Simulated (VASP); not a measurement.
# Energy against moment in TiCo, part 2 of 3

Aim: the energy of TiCo as a function of its total moment. The start is a computed cell from the Materials Project.

VASP 6.6.1, plane waves and PAW; the level of theory is named at each step.

Still holding for the runs below: The k-mesh is coarse for a metal.

So far: Starting point; Free moment.

## Step 3: Fixed spin moment, fixed moment 0

This step: LDA, DFT+U (Co d 4 eV), zero-moment start; plane waves and PAW (Co, Ti_sv) (VASP 6.6.1).

NUPDOWN fixes the difference of up and down electrons.

INCAR

```
SYSTEM = TiCo
PREC = Accurate
ENCUT = 350
EDIFF = 1E-06
NELM = 150
ISMEAR = 1
SIGMA = 0.05
LREAL = .FALSE.
ALGO = Normal
GGA = CA
NBANDS = 19
ISPIN = 2
MAGMOM = 0 0
LDAU = .TRUE.
LDAUTYPE = 2
LDAUL = 2 -1
LDAUU = 4 0
LDAUJ = 0 0
LDAUPRINT = 1
LASPH = .TRUE.
LMAXMIX = 4
LORBIT = 11
LWAVE = .FALSE.
LCHARG = .FALSE.
AMIX = 0.2
BMIX = 1E-04
AMIX_MAG = 0.8
BMIX_MAG = 1E-04
NUPDOWN = 0
```

POSCAR

```
TiCo
1.0
    2.9861109900      0.0000000000      0.0000000000
    0.0000000000      2.9861109900      0.0000000000
    0.0000000000      0.0000000000      2.9861109900
Co Ti
1 1
Direct
    0.5000000000      0.5000000000      0.5000000000
    0.0000000000      0.0000000000      0.0000000000
```

KPOINTS

```
Automatic mesh
0
Gamma
8 8 8
0 0 0
```

Potentials, in the order of the species: Co and Ti_sv (LDA family, release 64).

The run is started by

```
$ mpirun -np 1 vasp_std
```

Output:

```text
[... set-up lines as in an earlier step ...]
 entering main loop
       N       E                     dE             d eps       ncg     rms          rms(c)
DAV:   1     0.136225026943E+03    0.13623E+03   -0.78166E+03  2732   0.106E+03
DAV:   2    -0.903286696127E+01   -0.14526E+03   -0.13994E+03  2689   0.286E+02
DAV:   3    -0.160643451892E+02   -0.70315E+01   -0.69465E+01  3080   0.743E+01
DAV:   4    -0.162721828440E+02   -0.20784E+00   -0.20732E+00  3287   0.114E+01
DAV:   5    -0.162777937322E+02   -0.56109E-02   -0.56103E-02  3109   0.164E+00    0.116E+01
DAV:   6    -0.146268745271E+02    0.16509E+01   -0.39216E+00  3486   0.192E+01    0.996E+00
DAV:   7    -0.142463143078E+02    0.38056E+00   -0.41826E+00  2891   0.209E+01    0.572E+00
DAV:   8    -0.137809425132E+02    0.46537E+00   -0.19612E+00  3344   0.133E+01    0.259E+00
DAV:   9    -0.138569446763E+02   -0.76002E-01   -0.74395E-01  3376   0.964E+00    0.253E+00
DAV:  10    -0.137725017291E+02    0.84443E-01   -0.29607E-01  3513   0.456E+00    0.336E-01
DAV:  11    -0.137730971710E+02   -0.59544E-03   -0.10600E-02  3018   0.887E-01    0.273E-01
DAV:  12    -0.137745080210E+02   -0.14109E-02   -0.14937E-03  3409   0.358E-01    0.192E-01
DAV:  13    -0.137748231975E+02   -0.31518E-03   -0.25891E-03  3356   0.496E-01    0.673E-02
DAV:  14    -0.137748273611E+02   -0.41636E-05   -0.11360E-04  3017   0.101E-01    0.439E-02
DAV:  15    -0.137748549572E+02   -0.27596E-04   -0.59801E-05  3827   0.398E-02    0.311E-02
DAV:  16    -0.137748536389E+02    0.13182E-05   -0.34328E-05  3650   0.537E-02    0.726E-03
DAV:  17    -0.137748546333E+02   -0.99433E-06   -0.34856E-06  2505   0.205E-02
   1 F= -.13774855E+02 E0= -.13774770E+02  d E =-.253906E-03  mag=    -0.0000
```

Wall time 9 s (1 MPI rank of Intel Xeon 6975P-C (Granite Rapids), shared host); peak memory 0.12 GiB.

From OUTCAR (step 3):

```text
The static configuration has the point symmetry O_h .

 Found     35 irreducible k-points:

   NELECT =      21.0000    total number of electrons

atom =   1  type =  1  l = 2

 onsite density matrix

spin component  1

  0.8155  0.0000 -0.0000  0.0000 -0.0000
  0.0000  0.8155  0.0000 -0.0000 -0.0000
 -0.0000  0.0000  0.6599 -0.0000 -0.0000
  0.0000 -0.0000 -0.0000  0.8155 -0.0000
 -0.0000 -0.0000 -0.0000 -0.0000  0.6599

spin component  2

  0.8154  0.0000 -0.0000  0.0000 -0.0000
  0.0000  0.8154  0.0000 -0.0000 -0.0000
 -0.0000  0.0000  0.6598 -0.0000 -0.0000
  0.0000 -0.0000 -0.0000  0.8154 -0.0000
 -0.0000 -0.0000 -0.0000 -0.0000  0.6598

 occupancies and eigenvectors

  o =  0.6598  v =  0.0000  0.0000  0.0000  0.0000  0.0000  0.0000  0.0000  0.0024  0.0000  1.0000      0.0000  0.0000  0.0000  0.0000  0.0000  0.0000  0.0000  0.0000  0.0000  0.0000
  o =  0.6598  v =  0.0000  0.0000  0.0000  0.0000  0.0000  0.0000  0.0000  1.0000  0.0000 -0.0024      0.0000  0.0000  0.0000  0.0000  0.0000  0.0000  0.0000  0.0000  0.0000  0.0000
  o =  0.6599  v =  0.0000  0.0000 -0.0002  0.0000  1.0000  0.0000  0.0000  0.0000  0.0000  0.0000      0.0000  0.0000  0.0000  0.0000  0.0000  0.0000  0.0000  0.0000  0.0000  0.0000
  o =  0.6599  v =  0.0000 -0.0000  1.0000 -0.0000  0.0002  0.0000  0.0000  0.0000  0.0000  0.0000      0.0000  0.0000  0.0000  0.0000  0.0000  0.0000  0.0000  0.0000  0.0000  0.0000
  o =  0.8154  v =  0.0000  0.0000  0.0000  0.0000  0.0000  0.0000 -0.1398 -0.0000  0.9902  0.0000      0.0000  0.0000  0.0000  0.0000  0.0000  0.0000  0.0000  0.0000  0.0000  0.0000
  o =  0.8154  v =  0.0000  0.0000  0.0000  0.0000  0.0000  0.0000  0.9902 -0.0000  0.1398 -0.0000      0.0000  0.0000  0.0000  0.0000  0.0000  0.0000  0.0000  0.0000  0.0000  0.0000
  o =  0.8154  v =  0.0000  0.0000  0.0000  0.0000  0.0000  1.0000  0.0000  0.0000  0.0000  0.0000      0.0000  0.0000  0.0000  0.0000  0.0000  0.0000  0.0000  0.0000  0.0000  0.0000
  o =  0.8155  v =  0.0000  0.9758  0.0000  0.2185 -0.0000  0.0000  0.0000  0.0000  0.0000  0.0000      0.0000  0.0000  0.0000  0.0000  0.0000  0.0000  0.0000  0.0000  0.0000  0.0000
  o =  0.8155  v =  0.0000 -0.2185  0.0000  0.9758  0.0000  0.0000  0.0000  0.0000  0.0000  0.0000      0.0000  0.0000  0.0000  0.0000  0.0000  0.0000  0.0000  0.0000  0.0000  0.0000
  o =  0.8155  v =  1.0000  0.0000  0.0000  0.0000  0.0000  0.0000  0.0000  0.0000  0.0000  0.0000      0.0000  0.0000  0.0000  0.0000  0.0000  0.0000  0.0000  0.0000  0.0000  0.0000

 E-fermi :   9.5154

 spin component 1
 k-point     1 :       0.0000    0.0000    0.0000
  band No.  band energies     occupation
    ...
      6       5.7533      1.00000
      7       5.7533      1.00000
      8       7.6048      1.00000
      9       7.6048      1.00000
     10       7.6048      1.00000
     11      10.2417     -0.00000
     12      10.2417     -0.00000
     13      12.0464      0.00000
     14      12.0464      0.00000
     15      12.0464      0.00000
    ...

 k-point     2 :       0.1250    0.0000    0.0000
  band No.  band energies     occupation
    ...
      6       5.8925      1.00000
      7       5.8968      1.00000
      8       7.5834      1.00000
      9       7.5834      1.00000
     10       7.6566      1.00000
     11      10.0818     -0.00000
     12      10.3020     -0.00000
     13      11.6755      0.00000
     14      11.6755      0.00000
     15      11.9837      0.00000
    ...

 k-point     3 :       0.2500    0.0000    0.0000
  band No.  band energies     occupation
    ...
      6       6.2135      1.00000
      7       6.2880      1.00000
      8       7.5399      1.00000
      9       7.5399      1.00000
     10       7.7878      1.00000
     11       9.6342     -0.00194
     12      10.3698     -0.00000
     13      10.9319      0.00000
     14      10.9319      0.00000
     15      11.8253      0.00000
    ...

 k-point     4 :       0.3750    0.0000    0.0000
  band No.  band energies     occupation
    ...
      7       6.8447      1.00000
      8       7.5115      1.00000
      9       7.5115      1.00000
     10       7.9306      1.00000
     11       9.0207      1.00000
     12      10.0925     -0.00000
     13      10.3096     -0.00000
     14      10.3096     -0.00000
     15      11.6556      0.00000
     16      13.6139      0.00000
    ...

  Total       -3.3205228     -3.3205228     -3.3205228     -0.0000000     -0.0000000      0.0000000
  in kB     -199.8017155   -199.8017155   -199.8017155     -0.0000000     -0.0000000      0.0000000
  external PRESSURE =    -199.8017155 kB  Pullay stress =       0.0000000 kB

  FREE ENERGIE OF THE ION-ELECTRON SYSTEM (eV)
  ---------------------------------------------------
  free  energy   TOTEN  =       -13.7748546333 eV

  energy  without entropy=      -13.7746007275  energy(sigma->0) =      -13.77477000

 total charge
# of ion       s       p       d       tot
------------------------------------------
    1        0.513   0.416   7.499   8.428
    2        2.241   6.169   1.848  10.259
--------------------------------------------------
tot          2.754   6.585   9.347  18.686

 magnetization (x)
# of ion       s       p       d       tot
------------------------------------------
    1        0.000  -0.000   0.000   0.000
    2       -0.000  -0.000  -0.000  -0.000
--------------------------------------------------
tot          0.000  -0.000   0.000   0.000

[... 9 parts as in an earlier step ...]

[... 9 further parts left out ...]
```

This run allows spin, but its moments start at zero, where symmetry between the spins tends to hold them, although Co can carry a moment. Its electron count is odd, so without a moment it is a metal by construction. A U on the itinerant d states of such a compound is hard to justify; it moves the bands at the Fermi level.

Numbers from this step:

```
free energy (TOTEN)     : -13.77 eV
energy at zero smearing : -13.77 eV
```

The spin moment in the PAW sphere vanishes on all atoms.

Energy at zero smearing: -13.77477 eV.

## Step 4: Fixed spin moment, fixed moment 0.22

This step: LDA, DFT+U (Co d 4 eV), spin-polarised, total moment fixed; plane waves and PAW (Co, Ti_sv) (VASP 6.6.1).

Changes to INCAR since step 3:

```diff
@@ -12,3 +12,3 @@
 ISPIN = 2
-MAGMOM = 0 0
+MAGMOM = 0.22 0
 LDAU = .TRUE.
@@ -28,2 +28,2 @@
 BMIX_MAG = 1E-04
-NUPDOWN = 0
+NUPDOWN = 0.22
```

POSCAR is that of step 3.

KPOINTS is that of step 3.

The run is started by

```
$ mpirun -np 1 vasp_std
```

Output:

```text
[... set-up lines as in an earlier step ...]
 entering main loop
       N       E                     dE             d eps       ncg     rms          rms(c)
DAV:   1     0.136215633519E+03    0.13622E+03   -0.78156E+03  2732   0.106E+03
DAV:   2    -0.902431558417E+01   -0.14524E+03   -0.14001E+03  2689   0.286E+02
DAV:   3    -0.160527538164E+02   -0.70284E+01   -0.69432E+01  3074   0.742E+01
DAV:   4    -0.162624210876E+02   -0.20967E+00   -0.20901E+00  3284   0.114E+01
DAV:   5    -0.162681263975E+02   -0.57053E-02   -0.57046E-02  3109   0.165E+00    0.116E+01
DAV:   6    -0.146466281410E+02    0.16215E+01   -0.44115E+00  3475   0.193E+01    0.102E+01
DAV:   7    -0.142665179217E+02    0.38011E+00   -0.42202E+00  2894   0.211E+01    0.591E+00
DAV:   8    -0.138098460518E+02    0.45667E+00   -0.23822E+00  3325   0.134E+01    0.304E+00
DAV:   9    -0.138451814435E+02   -0.35335E-01   -0.50536E-01  3487   0.805E+00    0.182E+00
DAV:  10    -0.139005142712E+02   -0.55333E-01   -0.49237E-01  3606   0.412E+00    0.223E+00
DAV:  11    -0.138906175992E+02    0.98967E-02   -0.97764E-03  3315   0.870E-01    0.215E+00
DAV:  12    -0.138301652363E+02    0.60452E-01   -0.26447E-01  3713   0.275E+00    0.168E+00
DAV:  13    -0.137583442416E+02    0.71821E-01   -0.21287E+00  4139   0.841E+00    0.294E+00
DAV:  14    -0.137582249070E+02    0.11933E-03   -0.33228E-02  2849   0.126E+00    0.277E+00
DAV:  15    -0.137588304095E+02   -0.60550E-03   -0.37310E-03  3970   0.395E-01    0.278E+00
DAV:  16    -0.137676278998E+02   -0.87975E-02   -0.31502E-02  4059   0.115E+00    0.322E+00
DAV:  17    -0.137573146383E+02    0.10313E-01   -0.29165E-02  3875   0.109E+00    0.265E+00
DAV:  18    -0.137568047327E+02    0.50991E-03   -0.46694E-04  3403   0.151E-01    0.260E+00
DAV:  19    -0.137873759421E+02   -0.30571E-01   -0.59538E-01  3800   0.456E+00    0.368E+00
DAV:  20    -0.137947693753E+02   -0.73934E-02   -0.95178E-03  2885   0.645E-01    0.384E+00
DAV:  21    -0.137957194456E+02   -0.95007E-03   -0.14395E-04  3674   0.752E-02    0.388E+00
DAV:  22    -0.137949466771E+02    0.77277E-03   -0.20239E-03  3679   0.307E-01    0.390E+00
DAV:  23    -0.137806922391E+02    0.14254E-01   -0.13566E-02  4084   0.736E-01    0.352E+00
DAV:  24    -0.137502697786E+02    0.30422E-01   -0.53381E-02  4132   0.134E+00    0.236E+00
DAV:  25    -0.137702886753E+02   -0.20019E-01   -0.65460E-02  3875   0.170E+00    0.323E+00
DAV:  26    -0.138068454758E+02   -0.36557E-01   -0.18194E-02  3526   0.108E+00    0.403E+00
DAV:  27    -0.137454044598E+02    0.61441E-01   -0.55835E-01  3917   0.432E+00    0.115E+00
DAV:  28    -0.137403328359E+02    0.50716E-02   -0.38807E-02  3710   0.132E+00    0.785E-01
DAV:  29    -0.137414340748E+02   -0.11012E-02   -0.51070E-02  3933   0.137E+00    0.485E-01
DAV:  30    -0.137417673179E+02   -0.33324E-03   -0.24476E-03  3536   0.410E-01    0.501E-01
[...]
DAV:  43    -0.137394115019E+02    0.69056E-04   -0.22912E-05  2218   0.325E-02    0.130E-01
DAV:  44    -0.137390145189E+02    0.39698E-03   -0.85946E-04  3981   0.172E-01    0.115E-01
DAV:  45    -0.137388310499E+02    0.18347E-03   -0.28755E-04  4153   0.991E-02    0.958E-02
DAV:  46    -0.137385487263E+02    0.28232E-03   -0.13664E-03  4110   0.283E-01    0.443E-02
DAV:  47    -0.137385508218E+02   -0.20956E-05   -0.12090E-03  3985   0.242E-01    0.481E-02
DAV:  48    -0.137385490666E+02    0.17553E-05   -0.47063E-04  3931   0.149E-01    0.561E-02
DAV:  49    -0.137385865390E+02   -0.37472E-04   -0.99593E-04  3832   0.195E-01    0.410E-02
DAV:  50    -0.137385536363E+02    0.32903E-04   -0.10221E-04  3809   0.754E-02    0.261E-02
DAV:  51    -0.137385333799E+02    0.20256E-04   -0.38117E-04  3996   0.123E-01    0.142E-02
DAV:  52    -0.137385346498E+02   -0.12699E-05   -0.61767E-06  2719   0.187E-02    0.746E-03
DAV:  53    -0.137385334710E+02    0.11788E-05   -0.32327E-06  1411   0.111E-02    0.437E-03
DAV:  54    -0.137385334314E+02    0.39567E-07   -0.26529E-07  1345   0.325E-03
   1 F= -.13738533E+02 E0= -.13738316E+02  d E =-.653107E-03  mag=     0.2200
```

It took 29 s on 1 MPI rank; peak memory 0.13 GiB.

From OUTCAR (step 4):

```text
The static configuration has the point symmetry O_h .

 Found     35 irreducible k-points:

   NELECT =      21.0000    total number of electrons

atom =   1  type =  1  l = 2

 onsite density matrix

spin component  1

  0.8086 -0.0000  0.0000 -0.0000 -0.0000
 -0.0000  0.8086 -0.0000 -0.0000 -0.0000
  0.0000 -0.0000  0.5441 -0.0000  0.0000
 -0.0000 -0.0000 -0.0000  0.8086 -0.0000
 -0.0000 -0.0000  0.0000 -0.0000  0.5441

spin component  2

  0.8350 -0.0000  0.0000 -0.0000 -0.0000
 -0.0000  0.8350 -0.0000 -0.0000 -0.0000
  0.0000 -0.0000  0.7509  0.0000  0.0000
 -0.0000 -0.0000  0.0000  0.8350  0.0000
 -0.0000 -0.0000  0.0000  0.0000  0.7509

 occupancies and eigenvectors

  o =  0.5441  v =  0.0000 -0.0000  1.0000  0.0000 -0.0022  0.0000  0.0000  0.0000  0.0000  0.0000      0.0000  0.0000  0.0000  0.0000  0.0000  0.0000  0.0000  0.0000  0.0000  0.0000
  o =  0.5441  v =  0.0000  0.0000  0.0022 -0.0000  1.0000  0.0000  0.0000  0.0000  0.0000  0.0000      0.0000  0.0000  0.0000  0.0000  0.0000  0.0000  0.0000  0.0000  0.0000  0.0000
  o =  0.7509  v =  0.0000  0.0000  0.0000  0.0000  0.0000  0.0000  0.0000  1.0000 -0.0000  0.0003      0.0000  0.0000  0.0000  0.0000  0.0000  0.0000  0.0000  0.0000  0.0000  0.0000
  o =  0.7509  v =  0.0000  0.0000  0.0000  0.0000  0.0000  0.0000  0.0000  0.0003 -0.0000 -1.0000      0.0000  0.0000  0.0000  0.0000  0.0000  0.0000  0.0000  0.0000  0.0000  0.0000
  o =  0.8086  v =  1.0000  0.0000  0.0000  0.0000  0.0000  0.0000  0.0000  0.0000  0.0000  0.0000      0.0000  0.0000  0.0000  0.0000  0.0000  0.0000  0.0000  0.0000  0.0000  0.0000
  o =  0.8086  v =  0.0000 -0.8753 -0.0000 -0.4836  0.0000  0.0000  0.0000  0.0000  0.0000  0.0000      0.0000  0.0000  0.0000  0.0000  0.0000  0.0000  0.0000  0.0000  0.0000  0.0000
  o =  0.8086  v =  0.0000 -0.4836 -0.0000  0.8753  0.0000  0.0000  0.0000  0.0000  0.0000  0.0000      0.0000  0.0000  0.0000  0.0000  0.0000  0.0000  0.0000  0.0000  0.0000  0.0000
  o =  0.8350  v =  0.0000  0.0000  0.0000  0.0000  0.0000  1.0000  0.0000  0.0000  0.0000  0.0000      0.0000  0.0000  0.0000  0.0000  0.0000  0.0000  0.0000  0.0000  0.0000  0.0000
  o =  0.8350  v =  0.0000  0.0000  0.0000  0.0000  0.0000  0.0000  0.6028  0.0000  0.7979 -0.0000      0.0000  0.0000  0.0000  0.0000  0.0000  0.0000  0.0000  0.0000  0.0000  0.0000
  o =  0.8350  v =  0.0000  0.0000  0.0000  0.0000  0.0000  0.0000 -0.7979  0.0000  0.6028 -0.0000      0.0000  0.0000  0.0000  0.0000  0.0000  0.0000  0.0000  0.0000  0.0000  0.0000

 E-fermi :   9.2509

 spin component 1
 k-point     1 :       0.0000    0.0000    0.0000
  band No.  band energies     occupation
    ...
      6       6.0016      1.00000
      7       6.0016      1.00000
      8       7.7304      1.00000
      9       7.7304      1.00000
     10       7.7304      1.00000
     11      10.4730     -0.00000
     12      10.4730     -0.00000
     13      11.9823      0.00000
     14      11.9823      0.00000
     15      11.9823      0.00000
    ...

 k-point     2 :       0.1250    0.0000    0.0000
  band No.  band energies     occupation
    ...
      6       6.1442      1.00000
      7       6.1510      1.00000
      8       7.7100      1.00000
      9       7.7100      1.00000
     10       7.7859      1.00000
     11      10.2959     -0.00000
     12      10.5385     -0.00000
     13      11.6052      0.00000
     14      11.6052      0.00000
     15      11.9153      0.00000
    ...

 k-point     3 :       0.2500    0.0000    0.0000
  band No.  band energies     occupation
    ...
      7       6.5834      1.00000
      8       7.6705      1.00000
      9       7.6705      1.00000
     10       7.9276      1.00000
     11       9.7944      1.00490
     12      10.6476     -0.00000
     13      10.8489     -0.00000
     14      10.8489     -0.00000
     15      11.7450      0.00000
     16      15.0211      0.00000
    ...

 k-point     4 :       0.3750    0.0000    0.0000
  band No.  band energies     occupation
    ...
      7       7.2371      1.00000
      8       7.6496      1.00000
      9       7.6496      1.00000
     10       8.0836      1.00000
     11       9.0667      1.00000
     12      10.2129     -0.00000
     13      10.2129     -0.00000
     14      10.5151     -0.00000
     15      11.5607      0.00000
     16      13.4991      0.00000
    ...

  Total       -2.9483738     -2.9483738     -2.9483738     -0.0000000      0.0000000      0.0000000
  in kB     -177.4088527   -177.4088527   -177.4088527     -0.0000000      0.0000000      0.0000000
  external PRESSURE =    -177.4088527 kB  Pullay stress =       0.0000000 kB

  FREE ENERGIE OF THE ION-ELECTRON SYSTEM (eV)
  ---------------------------------------------------
  free  energy   TOTEN  =       -13.7385334314 eV

  energy  without entropy=      -13.7378803245  energy(sigma->0) =      -13.73831573

 total charge
# of ion       s       p       d       tot
------------------------------------------
    1        0.515   0.418   7.490   8.422
    2        2.239   6.170   1.859  10.267
--------------------------------------------------
tot          2.754   6.588   9.348  18.690

 magnetization (x)
# of ion       s       p       d       tot
------------------------------------------
    1       -0.007   0.048  -0.493  -0.452
    2        0.009   0.029   0.453   0.491
--------------------------------------------------
tot          0.002   0.078  -0.040   0.039

[... 9 parts as in an earlier step ...]

[... 9 further parts left out ...]
```

The magnetic state follows from one typed start and may not be the lowest.

Numbers from this step:

- electronic cycles: 54
- free energy (TOTEN): -13.74 eV
- energy at zero smearing: -13.74 eV
- moment of the cell, from the last line of the log: 0.22 μB

Spin moment in the PAW sphere by atom:

```tsv
atom	spin moment in the PAW sphere (μB)
Co1	-0.452
Ti2	0.491
```

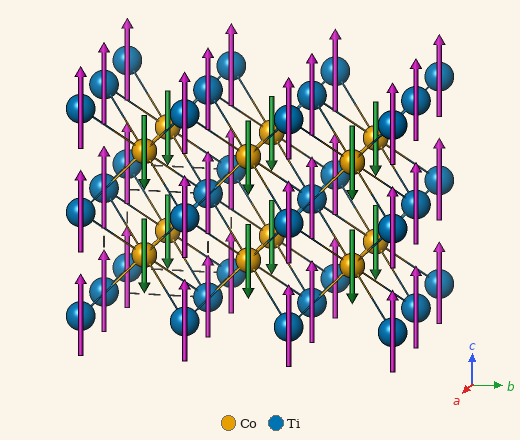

Spin moment in the PAW sphere as arrows, the longest 0.491 μB. Up and down stand for the sign. Arrows give size and sign along the axis of quantisation, drawn up and down the page. The two directions have two colours. 2×3×2 cells are drawn. Some periodic images of atoms are drawn too.

Energy at zero smearing: -13.73832 eV.

## Step 5: Fixed spin moment, fixed moment 0.44

Changes to INCAR since step 4:

```diff
@@ -12,3 +12,3 @@
 ISPIN = 2
-MAGMOM = 0.22 0
+MAGMOM = 0.44 0
 LDAU = .TRUE.
@@ -28,2 +28,2 @@
 BMIX_MAG = 1E-04
-NUPDOWN = 0.22
+NUPDOWN = 0.44
```

POSCAR is that of step 4.

KPOINTS is that of step 4.

The run is started by

```
$ mpirun -np 1 vasp_std
```

Output:

```text
[... set-up lines as in an earlier step ...]
 entering main loop
       N       E                     dE             d eps       ncg     rms          rms(c)
DAV:   1     0.136217470907E+03    0.13622E+03   -0.78148E+03  2732   0.106E+03
DAV:   2    -0.897778141238E+01   -0.14520E+03   -0.13996E+03  2692   0.286E+02
DAV:   3    -0.160233836835E+02   -0.70456E+01   -0.69515E+01  3077   0.742E+01
DAV:   4    -0.162344662925E+02   -0.21108E+00   -0.21048E+00  3271   0.114E+01
[...]
DAV:  16    -0.141400434448E+02   -0.37637E-04   -0.59678E-05  3269   0.820E-02    0.394E-02
DAV:  17    -0.141400400324E+02    0.34124E-05   -0.97787E-06  3348   0.298E-02    0.209E-02
DAV:  18    -0.141400390403E+02    0.99210E-06   -0.92904E-06  3506   0.312E-02
   1 F= -.14140039E+02 E0= -.14139886E+02  d E =-.458164E-03  mag=     0.4400
```

It took 9.6 s on 1 MPI rank; peak memory 0.13 GiB.

From OUTCAR (step 5):

```text
  Total       -1.5730217     -1.5730217     -1.5730217      0.0000000      0.0000000      0.0000000
  in kB      -94.6514878    -94.6514878    -94.6514878      0.0000000      0.0000000      0.0000000
  external PRESSURE =     -94.6514878 kB  Pullay stress =       0.0000000 kB

  FREE ENERGIE OF THE ION-ELECTRON SYSTEM (eV)
  ---------------------------------------------------
  free  energy   TOTEN  =       -14.1400390403 eV

  energy  without entropy=      -14.1395808759  energy(sigma->0) =      -14.13988632

 magnetization (x)
# of ion       s       p       d       tot
------------------------------------------
    1        0.026  -0.068   1.409   1.366
    2       -0.012  -0.048  -0.594  -0.654
--------------------------------------------------
tot          0.013  -0.116   0.815   0.712

[... 3 parts as in an earlier step ...]

[... 1 further part left out ...]
[key lines of the parts left out:]
E-fermi :  10.1101
```

Energy at zero smearing: -14.13989 eV.

The run ends at a pressure of -9.47 GPa.

(Part 2 of 3 ends here.)

[Lines on the potential files, build, host, timing and source positions are cut from VASP's logs without a mark.]

[Logs are printed without paths, hosts, clocks, repeated set-up lines and the standing remarks that a program may print on its own settings, such as how far it seeks lower states.]

[Hosts, paths, dates, database ids (printed as entryN), source tags and the programs' standing remarks are cut or masked in the printed files.]

[Runs that stopped without an error message from VASP are left out.]

[In band tables of VASP the shares of atoms and orbitals are scaled to a sum of 1 inside the atoms' spheres.]
